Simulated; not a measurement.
# Ga2O3 (R-3c): V_Ga, q = +1, part 2 of 2

How does the lattice of Ga2O3 (R-3c) respond to V_Ga at charge +1, and which states lie at the filling edge? The model is a cell of 80 host atoms with 1 Ga taken out.

Plane-wave PAW DFT, PBEsol; relaxation and single points of a defect supercell at fixed charge in a uniform background.

So far: Set-up; Relaxation, PBEsol.

## (2) Relaxation, PBEsol (continued)

Level of this step: plane-wave PAW DFT, PBEsol; relaxation of all atoms of a defect supercell at fixed charge in a uniform background; PAW set soft_1.

Relaxation path:

```csv
step,energy less that of the first step (eV),largest force component (eV/Å)
1,0.0000,1.5731
2,-1.4390,1.2037
3,-2.2446,0.1633
4,-2.2418,0.1988
5,-2.2727,0.0294
6,-2.2739,0.0120
```

Relaxation step 4 was tried and not accepted.

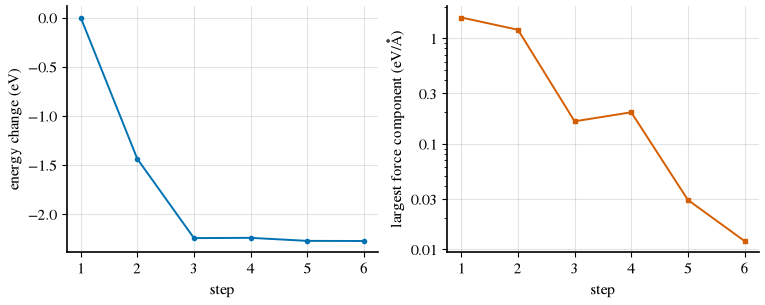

Energy and largest force along the relaxation.

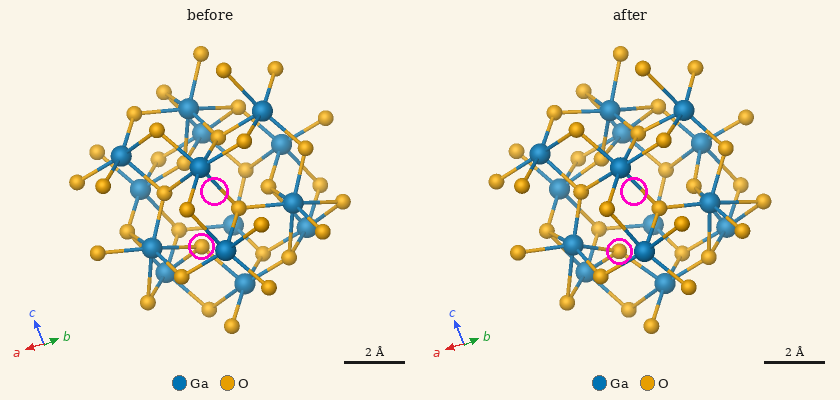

Before and after: the atoms that start within 5 Å of the centre. O66, which moves most, is ringed if it is among them. A ring with no atom in it marks the empty centre.

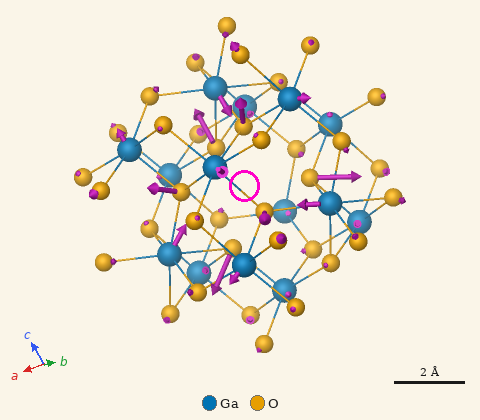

Displacements in the relaxation from the typed sites near the centre, exaggerated, the mean shift taken out; the longest in the cell stands for 0.19 Å. A ring marks the centre wherever it is empty.

The atoms that moved most (Å, from the sites as typed, ahead of the random displacement, the mean shift of all atoms taken out):

```csv
atom,dx,dy,dz,length
O66,0.125,0.133,-0.040,0.187
O57,0.052,-0.174,-0.041,0.187
O35,-0.177,0.042,-0.040,0.186
O68,-0.031,0.076,0.147,0.168
O60,0.079,-0.011,0.146,0.166
O39,-0.050,-0.063,0.145,0.165
Ga73,0.000,0.000,-0.105,0.105
Ga41,-0.073,-0.075,0.002,0.105
```

The largest force component ends at 0.0120 eV/Å, within the tolerance of 0.02 eV/Å. The energy fell by 2.27 eV, counted from the randomly displaced start.

The atoms nearest to the centre after the run:

```csv
atom,distance (Å)
O35,2.108
O57,2.110
O66,2.115
O39,2.233
O60,2.238
O68,2.239
Ga73,2.740
Ga11,2.849
Ga21,2.852
Ga41,2.855
```

## (3) Levels and charges at this geometry

The relaxed structure is kept and the sampling changed to a 2×2×2 shifted mesh. This run also reports how far each state near the gap is spread.

The sampling is now a 2×2×2 shifted mesh.

The input, qp1.point/input.yaml:

```yaml
crystal:
  checkpoint: "../qp1.relax.run"
  host: checkpoint
total_charge: 1
basis:
  ecutwfc: 420
  xc_grid: 2
hamiltonian:
  xc: pbesol
  pseudopotentials: { kind: paw, paw: { folder: soft_1 }, xc_functional: pbe }
kpoints:
  mp_grid: { grid: [2, 2, 2], shift: [0.5, 0.5, 0.5] }
scf:
  occupations: { method: fermi_dirac, width: 0.01 }
  max_iter: 60
output:
  forces: true
  eigenvalues: true
  charged_corrections:
    epsilon: [4.48, 4.48, 4.34]
    static_epsilon: [13.08, 13.08, 18.82]
    defect_position: [0.572138, 0.572138, 0.572138]
  eigenstates: { localisation: true }
  populations: true
  band_densities: [{ bands: [v1, v1] }, { bands: [c1, c1] }]
  write_density: true
  write_potential: true
  volumetric_format: npy
  elf: true
checkpoint:
  read: "../qp1.relax.run"
  write: "../qp1.point.run"
  compress: false
  write_wavefunctions: false
  write_every: 100000
```

Launch:

```console
> dft run input.yaml --threads 8 --pin off --max-ram 15073MiB --backend cpu --events-out ev --progress --plain --runs-dir out
```

Numbers of over 12 decimals in the logs are rounded to 6 here.

The program printed:

```text
[...]
crystal.checkpoint: the structure is that of <dir>, a `relax` run, at its step 6: its result, under pbesol at a charge of 1 e; 79 atoms read, 0 with a starting moment; crystal.structure_sha256 for this input is
[...]
Crystal: 79 atoms, lattice volume = 776.784 Å³
Basis set: ecut = 420 eV, 15215 PW (Γ), exchange–correlation on 144×144×144 points (8 copies of the dense FFT grid, shifted against one another)
Bands: 424, of which v1, the nominal top of the filled ones, is band 345 counted from 1 (344 counted from 0)
Symmetry: 1 space group operations
[...]
k-points: 4 of 8 (time reversal used)
[...]
Stability of the state it starts from, as read at its close in the unpolarized treatment: not read negative (Ritz values of 1 − χ₀K, real part plus size of imaginary part, from 1.0 to 1.1, by its mixing steps under no symmetry)
[...]
iter 1 solved again at ethr=1.78e-4 eV; its pass at ethr=3.10e-3 eV (dr2=1.23e0 eV) is discarded
[...]
SCF iter  11: F=-142989.821698 eV  HF=-142989.821698 eV  |F-HF|=8.19e-8  |Δ(HF+E_count)|=   3.34e-8  Δρ=3.05e-6  dr2=9.11e-8  ethr=1.45e-11  ⟨swp⟩=9.8  Hψ=10960  notcnv=0
SCF 1 converged in 11 iterations: F = -142989.821698 eV  dr2 = 9.11e-8
[...]
SCF converged after 11 iterations
Free energy (F): -142989.821698 eV
[...]
Internal energy: -142989.811086 eV  (E = F + TS)
E sigma→0 (E₀):  -142989.816392 eV
Entropy (-TS):   -0.010611 eV (-0.134 meV/atom)
Fermi energy:    8.500775 eV
[...]
--- Forces (eV/Å), atoms counted from 1 ---
  atom   1  Ga     0.00325889     0.00070486     0.04939095
  atom   2  Ga     0.00428183     0.00076239     0.03629410
  [... 8 atoms left out ...]
  atom  11  Ga     0.04110967     0.11104616    -0.07533801
  [... 9 atoms left out ...]
  atom  21  Ga     0.07357499    -0.09040939    -0.07419115
  [... 13 atoms left out ...]
  atom  35  O      0.02241521    -0.00934556     0.03351995
  [... 3 atoms left out ...]
  atom  39  O     -0.02227312    -0.03415927    -0.06317380
  [... 1 atom left out ...]
  atom  41  Ga    -0.11475117    -0.01722066    -0.07822919
  [... 15 atoms left out ...]
  atom  57  O     -0.00107237     0.02878954     0.03874664
  [... 2 atoms left out ...]
  atom  60  O      0.04424342    -0.00581372    -0.06876432
  [... 5 atoms left out ...]
  atom  66  O     -0.01864396    -0.01892437     0.03469494
  [... 1 atom left out ...]
  atom  68  O     -0.01264579     0.03434061    -0.06641358
  [... 4 atoms left out ...]
  atom  73  Ga     0.00055200     0.00167738    -0.11507227
  [... 6 atoms left out ...]
  max |Σ_I F_I| component: 1.17e-4 eV/Å
[...]
F Makov-Payne    = n/a  (the rows are of the electrons' constant alone; dft place-levels tells what screens the charge)
[...]
--- Band table (eV) ---
[...]
[... further k-points left out ...]
--- Löwdin populations: 79 sites ---
  site symbol       q [e]
     0     Ga     11.9609
     1     Ga     11.9663
  [... 8 atoms left out ...]
    10     Ga     11.9537
  [... 9 atoms left out ...]
    20     Ga     11.9538
  [... 13 atoms left out ...]
    34      O      6.5129
  [... 3 atoms left out ...]
    38      O      6.5558
  [... 1 atom left out ...]
    40     Ga     11.9537
  [... 15 atoms left out ...]
    56      O      6.5128
  [... 2 atoms left out ...]
    59      O      6.5559
  [... 5 atoms left out ...]
    65      O      6.5128
  [... 1 atom left out ...]
    67      O      6.5553
  [... 4 atoms left out ...]
    72     Ga     11.9600
  [... 6 atoms left out ...]
  spilling = 0.002466 (of n_electrons = 690.000000)
--- Band densities, each state counted as filled ---
  window                                       electrons  max residual (eV)  cut levels
  bands: [v1, v1]                               2.000000             2.0e-9           0
  bands: [c1, c1]                               2.000000             7.8e-8           0
```

Wall time 94 s (8 threads of Arm Neoverse V1, shared host); peak memory 6.1 GiB.

The column dr2 measures how far the density is from self-consistency, as an energy; F and HF (Harris–Foulkes) agree once it is small.

Under PBEsol at a 2×2×2 shifted mesh the largest force component on this structure is 0.12 eV/Å, so it isn't at rest in these settings.

States next to the filling edge at the first k-point, on the run's own zero (eigenstates.tsv). The participation number counts the atoms that a state is spread over, of 79; bands count from 0.

```csv
spin,band,energy (eV),occupation,participation,largest share on,share
both,339,8.331,2.00,40.7,O67,0.05
both,340,8.344,2.00,44.3,O59,0.04
both,341,8.373,2.00,36.3,O74,0.05
both,342,8.429,2.00,23.6,O39,0.08
both,343,8.439,2.00,32.9,O60,0.07
both,344,8.461,1.96,15.3,O68,0.14
both,345,8.535,0.06,11.8,O66,0.15
both,346,8.579,0.00,17.5,O35,0.10
both,347,11.859,0.00,78.0,Ga3,0.02
both,348,13.652,0.00,78.1,Ga2,0.02
both,349,14.753,0.00,66.0,Ga14,0.03
```

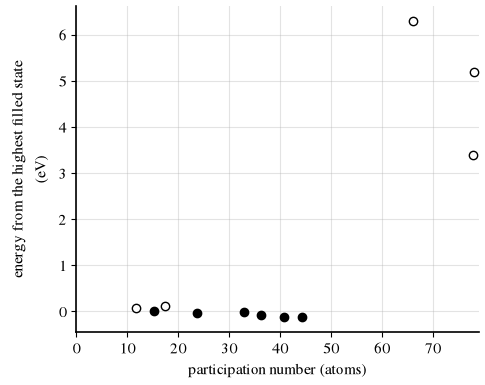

States next to the filling edge at the first k-point: energy against spread. Filled marks are occupied, open marks empty.

Under PBEsol at the first k-point of a 2×2×2 shifted mesh, the highest filled state is spread over 15 of 79 atoms, and the lowest empty one, 0.07 eV above it, is spread over 12 of 79 atoms.

Löwdin populations of the atoms near the centre, and their excess over far atoms of the same element, which can also hold differences between inequivalent host sites (the log counts sites from 0):

```csv
atom,distance from the centre (Å),electrons,excess
O35,2.11,6.513,-0.113
O57,2.11,6.513,-0.113
O66,2.11,6.513,-0.113
O39,2.23,6.556,-0.070
O60,2.24,6.556,-0.070
O68,2.24,6.555,-0.070
Ga73,2.74,11.960,-0.009
Ga11,2.85,11.954,-0.015
```

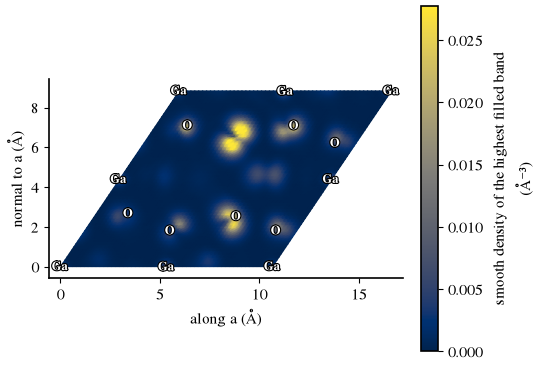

Smooth density of the highest filled band in the ac plane at fractional y = 0.572, through the centre, with atoms of Ga and O within 0.45 Å of it.

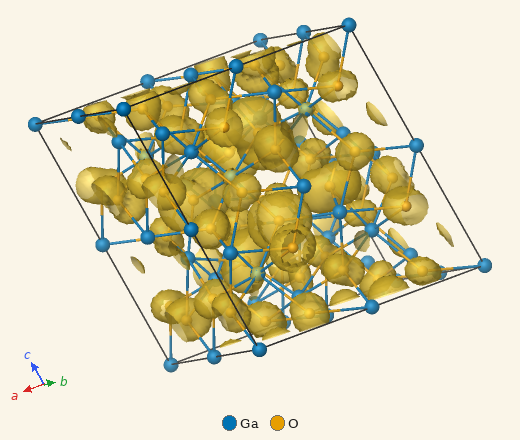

Surface of smooth density of the highest filled band = 0.0067 Å⁻³, which holds about 70 % of the integral of its size. Bonds to atoms that aren't drawn are left out.

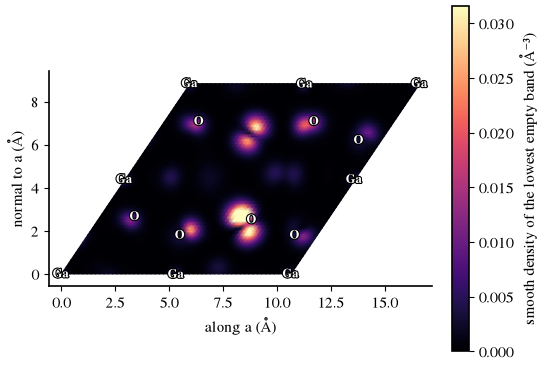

Smooth density of the lowest empty band in the ac plane at fractional y = 0.572, through the centre, with atoms of Ga and O within 0.45 Å of it.

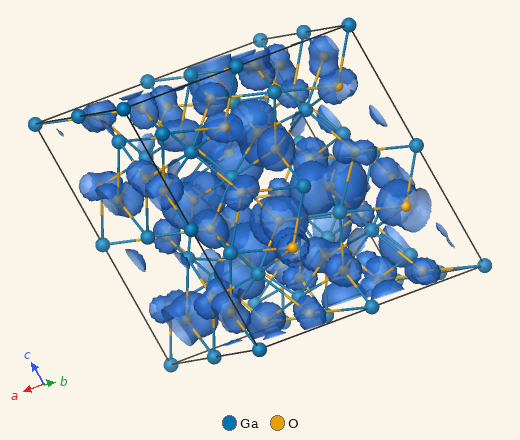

Surface of smooth density of the lowest empty band = 0.0074 Å⁻³, which holds about 70 % of the integral of its size. Bonds to atoms that aren't drawn are left out.

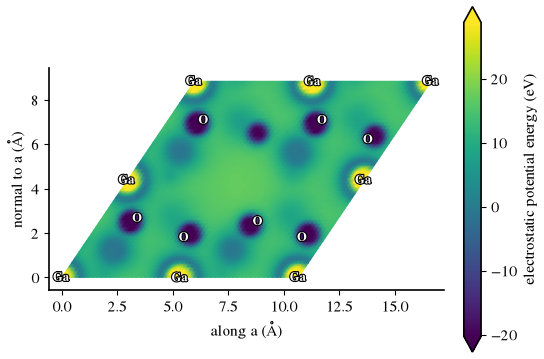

Electrostatic potential energy in the ac plane at fractional y = 0.572, through the centre, with atoms of Ga and O within 0.45 Å of it. With pseudopotentials it is smooth inside the atoms' cores, unlike the true potential.

From the caveats of place-levels on the PBEsol run of this state at a 2×2×2 shifted mesh, each cut to its opening words:

- charge +1: it parts from the run at its places by a charge that spreads by about 3.5 Å along one vector (1.4 Å or more is wide), by its potential at epsilon [4.48, 4.48, [...]
- charge +1: its displacements don't fall off away from the defect: farther atoms stand 0.028 Å off the host's places

## (4) Summary of results

| Item | Value |
| --- | --- |
| charge | +1 |
| total moment | none, the run has no spin polarisation |
| energy over the lowest state of this charge, uncorrected | 0.36 eV |
| energy gained in the first finished relaxation of this state as set up | 2.27 eV, from the randomly displaced start |
| largest displacement from the ideal sites | 0.19 Å |
| atoms nearest to the centre | O 2.11, O 2.11, O 2.11, O 2.23, O 2.24, O 2.24 Å |
| highest filled state at the first k-point | spread over 15 of 79 atoms |
| lowest empty state at the first k-point | 0.07 eV above it, spread over 12 of 79 atoms |

At charge +1 the cell relaxes by 2.27 eV from its start (a figure that depends in part on that start) in its first finished relaxation; after the last one (PBEsol) atoms stand up to 0.19 Å from the ideal sites; at the first k-point the highest filled state is spread over 15 of 79 atoms and the lowest empty one lies 0.07 eV above it. place-levels (PBEsol) holds charge +1 at 2 μB (lowest) and 0 μB (0.31 eV over the lowest), and puts (+1/0) at -0.07 eV above the valence top, with a gap of 2.70 eV. Another run of this charge, with another spin or start, lies 0.36 eV lower under PBEsol at a 2×2×2 shifted mesh, so this is not the ground state. The energy fell by 2.274 eV from the randomly displaced start; against the sites as typed, O66 ends farthest off, by 0.19 Å, once the mean shift is taken out. Keep in mind: PBEsol makes the gap too small and tends to spread out bound carriers; force components of up to 0.12 eV/Å remain in a run at the final settings.

[Logs are printed without paths, hosts, clocks, repeated set-up lines and the standing remarks that a program may print on its own settings, such as how far it seeks lower states.]

[Hosts, paths, dates, database ids (printed as entryN), source tags and the programs' standing remarks are cut or masked in the printed files.]

[A defect's name tells the site on which it was built; relaxed atoms can leave that site.]

[For some hosts the program warned that the k-mesh of the response run may be too coarse for force constants and the static dielectric constant; such warnings are not shown here.]
